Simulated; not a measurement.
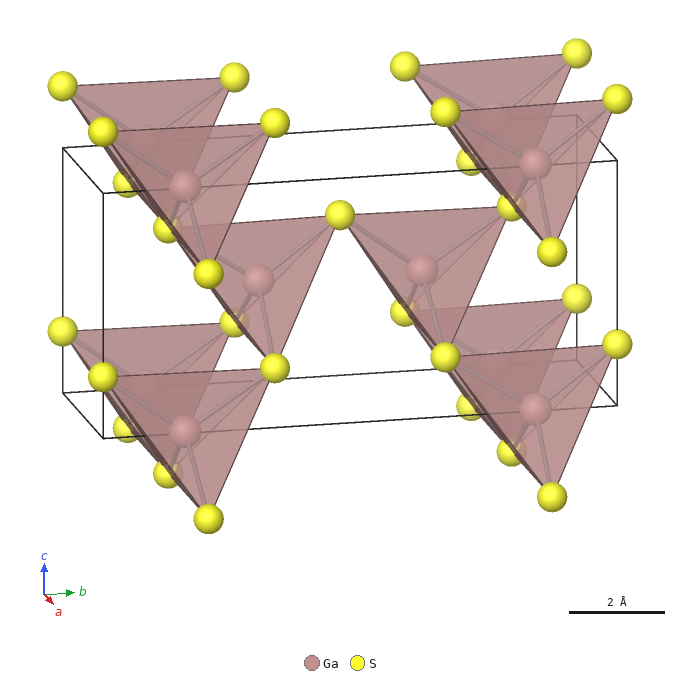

*The input geometry (polyhedral view of the cell 2 times as large as that of the calculation, set on its symmetry axes, seen slightly off an axis; polyhedra are completed across the faces of the cell). An atom can appear more than once, as a periodic image.*

**Single-point calculation of Ga2S3**

System: Ga2S3 (5 atoms in the cell).
Method: DFT, r2SCAN, plane waves, PAW, no spin polarisation.

The structure derives from a Materials Project entry. The geometry comes from this level: r2SCAN. It belongs to a series of runs on one base structure; here: own cell.

**The input**
```yaml
crystal:
  lattice:
    - [-1.8378747297, 5.564461935, 2.6798643515]
    - [1.8378747297, -5.564461935, 2.6798643515]
    - [1.8378747297, 5.564461935, -2.6798643515]
  atoms:
    - { symbol: Ga, position: [0.1662744388, 0.0070104298, 0.1592640089] }
    - { symbol: Ga, position: [0.8477464209, 0.0070104298, 0.8407359911] }
    - { symbol: S, position: [0.908378635, 0.2424321939, 0.6659464412] }
    - { symbol: S, position: [0.5764857527, 0.2424321939, 0.3340535588] }
    - { symbol: S, position: [0.2511137625, 0.2511137625, 0.0] }
kpoints:
  mp_grid: { grid: [8, 8, 8] }
hamiltonian:
  xc: r2scan
scf:
  occupations: { method: fixed }
  n_extra_bands: 5
output:
  forces: true
  stress: true
  eigenvalues: true
```

Run as:
```bash
dft run input.yaml --threads 2 --pin off --max-ram 3686MiB --backend cpu --events-out ev --progress --plain --runs-dir out
```

**What the program printed**
```
basis.fft_grid_basis auto: the FFT boxes are laid along the combinations [[1, 1, 0], [0, 1, 1], [0, 0, 1]] of the cell's own vectors, 5.360, 3.676 and 6.444 Å long. The dense box has 40×27×48 points. Along the cell's own vectors, as sized, it would have 48×48×48, 2.13 times as many. Of the 4 symmetry operations that the crystal satisfies within crystal.symmetry.tolerance (time reversal apart; of a slab, those that keep its plane) the dense box along the cell's own vectors carries 4, and the one as laid loses 3 of those. basis.fft_grid_basis: typed keeps the cell's own vectors: state it where this run's energies or levels are differenced outside the engine with another run's, or held beside a run that keeps those vectors.
scf.n_extra_bands = 5 over 22 filled bands (N_el = 44.0): the run solves 27 bands
Engine: dft, aarch64-unknown-linux-gnu
Pseudopotentials: kind: paw
Pseudopotential: Ga, paw, valence charge 13, recommended cutoff 500 eV (meta_gga), Ga.paw
Pseudopotential: S, paw, valence charge 6, recommended cutoff 500 eV (meta_gga), S.paw
Functional definition: r2SCAN
  parameter k0 = 0.174
  parameter k1 = 0.065
  parameter a1 = 4.9479
  exchange = r2scan_x(k0 = k0, k1 = k1, a1 = a1)
  correlation = r2scan_c
Crystal: 5 atoms, lattice volume = 109.626 Å³
Basis set: ecut = 500 eV, 2791 PW (Γ), FFT grids on a1+a2, a2+a3, a3, exchange–correlation on 160×108×192 points (64 copies of the dense FFT grid, shifted against one another)
Bands: 27, of which v1, the nominal top of the filled ones, is band 22 counted from 1 (21 counted from 0)
Symmetry: 4 space group operations
Space group: Imm2 (ITA 44), of the structure as read, at distance tolerance 4.8e-5 Å
k-points: 95 of 512 (time reversal used)
Non-local potential: Ga, projectors of the file, l = 0: 2, l = 1: 2, l = 2: 3, l = 3: 1
Non-local potential: S, projectors of the file, l = 0: 2, l = 1: 2, l = 2: 2
PAW form: soft (Blöchl's): semilocal exchange-correlation on the pseudo side does not see the compensation charge
PAW frozen core: Ga, regenerated for the run's functional (the file was generated under x = pbe(κ = 0.804, μ = 0.2195149727645171), c = pbe(β = 0.06672455060314922))
PAW frozen core: S, regenerated for the run's functional (the file was generated under x = pbe(κ = 0.804, μ = 0.2195149727645171), c = pbe(β = 0.06672455060314922))
PAW one-centre angular grid: Ga, 590 points (default); XC on 160 Gauss nodes
PAW one-centre angular grid: S, 302 points (default); XC on 160 Gauss nodes
Initial density: superposition of atomic densities (neutral atoms: chi_scale 0, normalization atom), corrected by the library's trained network
Initial wavefunctions: pseudopotential atomic-orbital guess
Functional: x = r2scan, c = r2scan; τ floored in thin density (d = 2e-4 eV/Å³)
SCF iter   1: F=—  HF=-10302.013837 eV  |F-HF|=—  |Δ(HF+E_count)|=         —  Δρ=8.52e-3  dr2=3.66e-2  dr2_τ=2.82e-2  ethr=1.77e-3  ⟨swp⟩=4.7  Hψ=9985  notcnv=0  defer=275
preconditioner: auto → Resta (q_TF=auto, 2.343 Å⁻¹)  ε∞=3.6  [insulator: Δε(μ)=1.943 eV  Ē_g=14.667 eV  n_scr=20 (ndim 8)  ℏωp=23.5 eV  f_vac=0.019  ε∞_Penn≈3.6]
SCF iter   2: F=—  HF=-10302.036077 eV  |F-HF|=—  |Δ(HF+E_count)|=   2.22e-2  Δρ=3.13e-3  dr2=7.98e-3  dr2_τ=2.44e-4  ethr=8.33e-5  ⟨swp⟩=2.4  Hψ=5643  notcnv=0  defer=283
SCF iter   3: F=—  HF=-10302.035185 eV  |F-HF|=—  |Δ(HF+E_count)|=   8.92e-4  Δρ=2.19e-3  dr2=2.95e-3  dr2_τ=2.40e-5  ethr=1.81e-5  ⟨swp⟩=2.0  Hψ=4750  notcnv=0  defer=285
SCF iter   4: F=—  HF=-10302.035178 eV  |F-HF|=—  |Δ(HF+E_count)|=   6.76e-6  Δρ=1.97e-4  dr2=3.00e-5  dr2_τ=7.75e-6  ethr=6.71e-6  ⟨swp⟩=2.9  Hψ=4632  notcnv=0  defer=285
SCF iter   5: F=—  HF=-10302.035199 eV  |F-HF|=—  |Δ(HF+E_count)|=   2.08e-5  Δρ=7.84e-5  dr2=6.51e-6  dr2_τ=1.98e-7  ethr=6.81e-8  ⟨swp⟩=2.0  Hψ=3270  notcnv=0  defer=118
SCF iter   6: F=—  HF=-10302.035204 eV  |F-HF|=—  |Δ(HF+E_count)|=   4.79e-6  Δρ=3.75e-5  dr2=1.48e-6  dr2_τ=2.50e-8  ethr=1.48e-8  ⟨swp⟩=2.8  Hψ=3453  notcnv=0  defer=122
SCF iter   7: F=—  HF=-10302.035205 eV  |F-HF|=—  |Δ(HF+E_count)|=   1.11e-6  Δρ=9.18e-6  dr2=1.16e-7  dr2_τ=1.67e-9  ethr=3.35e-9  ⟨swp⟩=2.0  Hψ=3416  notcnv=0  defer=125
SCF iter   8: F=-10302.035205 eV  HF=-10302.035205 eV  |F-HF|=1.82e-9  |Δ(HF+E_count)|=   5.60e-8  Δρ=1.81e-6  dr2=5.01e-9  dr2_τ=1.26e-10  ethr=2.27e-10  ⟨swp⟩=9.7  Hψ=12776  notcnv=0
SCF 1 converged in 8 iterations: F = -10302.035205 eV  dr2 = 5.01e-9
  greatest PAW one-centre occupation: 0.994 electrons in one spin orbital (limit 2), on the Ga atom at site 1 (counted from 0), in its partial waves of l = 2
```

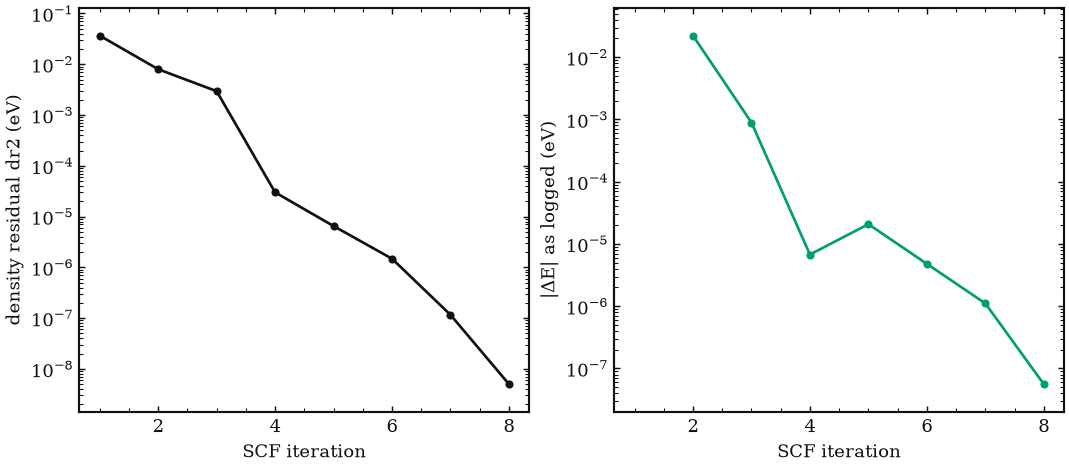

*Convergence of the self-consistent field: density residual dr2 and size of the energy change against the SCF iteration.*

The residual falls at every step.

```
SCF converged after 8 iterations
Free energy (F): -10302.035205 eV
Harris-Foulkes:  -10302.035205 eV  (|F-HF|=1.82e-9)
Internal energy: -10302.035205 eV  (E = F + TS)
E sigma→0 (E₀):  -10302.035205 eV
Fermi energy:    5.470578 eV
--- Per-component energies (eV) ---
  E_band       = -213.203288
  E_kinetic    = 548.662961
  E_local      = -5090.529282  (includes V_loc(G=0)·N_el)
  E_nonlocal   = 944.077339
  E_hartree    = 2320.038464
  E_xc         = -398.006162
  E_vxc        = -399.789832  (∫ρ·V_xc dr)
  E_paw        = -5842.017565  (= ΣΔE_a)
  E_vpaw       = -875.106883  (= ΣTr[D̂ρ^β])
  E_aug_tail   = -0.000078  (compensation charges beyond the density's cutoff)
  E_vtau       = 19.402438  (kinetic-family band-sum trace: ∫τ·v_τ [+ j·A + Jᵃ·Aᵃ] dr)
  E_ewald      = -2782.625441
  E_core_change = -1.635440  (= ΣΔE_core)
  E_smearing   = -0.000000  (= −TS)
  E_closure    = -0.000000  (closes the sum)
  Σ components = -10302.035205   (vs F -10302.035205, Δ=0.00e0)
--- Forces (eV/Å), atoms counted from 1 ---
  atom   1  Ga     0.00000000    -0.00422156    -0.00095934
  atom   2  Ga     0.00000000     0.00422156    -0.00095934
  atom   3  S      0.00000000    -0.00137930     0.00267153
  atom   4  S      0.00000000     0.00137930     0.00267153
  atom   5  S      0.00000000     0.00000000    -0.00342920
  max |Σ_I F_I| component: 4.82e-6 eV/Å
--- Stress (GPa, compression-positive) ---
       -0.001862       0.000000       0.000000
        0.000000       0.015219       0.000000
        0.000000       0.000000      -0.006430
  P = ⅓ Tr σ = 0.0023 GPa (0.023 kbar)
--- Band table (eV; the first three rows and the last of 95) ---
  k-point 0: bands = ["-10.3355", "-10.2754", "-10.0434", "-10.0383", "-10.0350", "-10.0030", "-9.9389", "-9.9328", "-9.9044", "-9.9029", "-9.4781", "-7.5008", "-6.7046", "-2.0592", "0.6129", "1.2137", "1.2921", "2.2494", "3.1642", "4.3393", "4.4144", "5.3374", "7.4207", "8.4409", "10.0416", "11.0332", "11.1958"]
  k-point 1: bands = ["-10.3378", "-10.2765", "-10.1016", "-10.0341", "-10.0288", "-10.0027", "-9.9394", "-9.9317", "-9.9093", "-9.9045", "-9.2890", "-7.4499", "-6.6959", "-2.0159", "0.7103", "1.0411", "1.4803", "1.7547", "2.6828", "4.1863", "4.2320", "4.9012", "8.0825", "9.2319", "10.3816", "10.7708", "11.1776"]
  k-point 2: bands = ["-10.3442", "-10.2877", "-10.1775", "-10.0220", "-10.0185", "-9.9963", "-9.9391", "-9.9338", "-9.9127", "-9.9070", "-8.8376", "-7.3400", "-6.7016", "-1.9564", "0.3067", "1.0094", "1.0850", "1.6134", "2.4762", "3.5826", "3.8711", "4.2902", "8.7471", "9.6717", "10.0474", "10.2470", "11.0658"]
  k-point 94: bands = ["-10.3518", "-10.2494", "-10.1245", "-10.0412", "-10.0254", "-10.0053", "-9.9569", "-9.9182", "-9.9180", "-9.8885", "-9.0366", "-7.9550", "-6.9870", "-1.3618", "0.4453", "1.6807", "2.0283", "2.4732", "3.2315", "3.4228", "3.4268", "5.4706", "8.0159", "8.3085", "8.3560", "10.7385", "11.2714"]
```

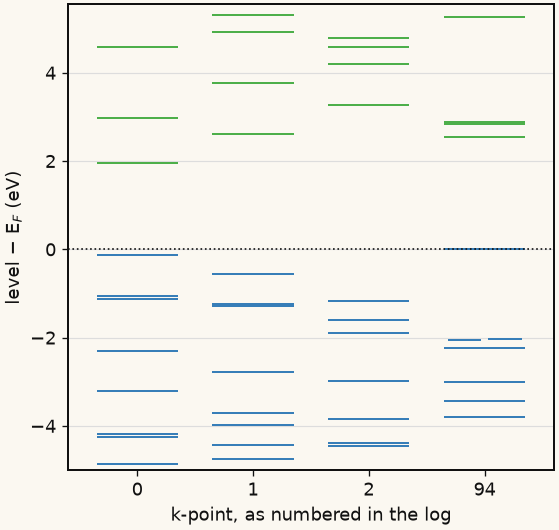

*Kohn–Sham levels near the Fermi level (dotted) at the few k-points that the log prints; levels within 0.02 eV of each other stand side by side.*

Among these points the highest filled and lowest empty levels are 1.95 eV apart, which is the gap on the mesh.

**Key numbers**

```csv
quantity,value
outcome,converged
space group (tolerance 0.01 Å),Imm2 (44)
electrons treated,44
free energy,−10302.0352 eV
Fermi energy,5.471 eV
gap on the k-point mesh,1.95 eV
pressure,0.00 GPa
largest force (length of the vector),0.004 eV/Å
hardware,"2 threads of Arm Neoverse V2, 24 GiB of memory available, shared host"
wall time,29 s (CPU time 57 s)
peak memory,0.66 GiB
```
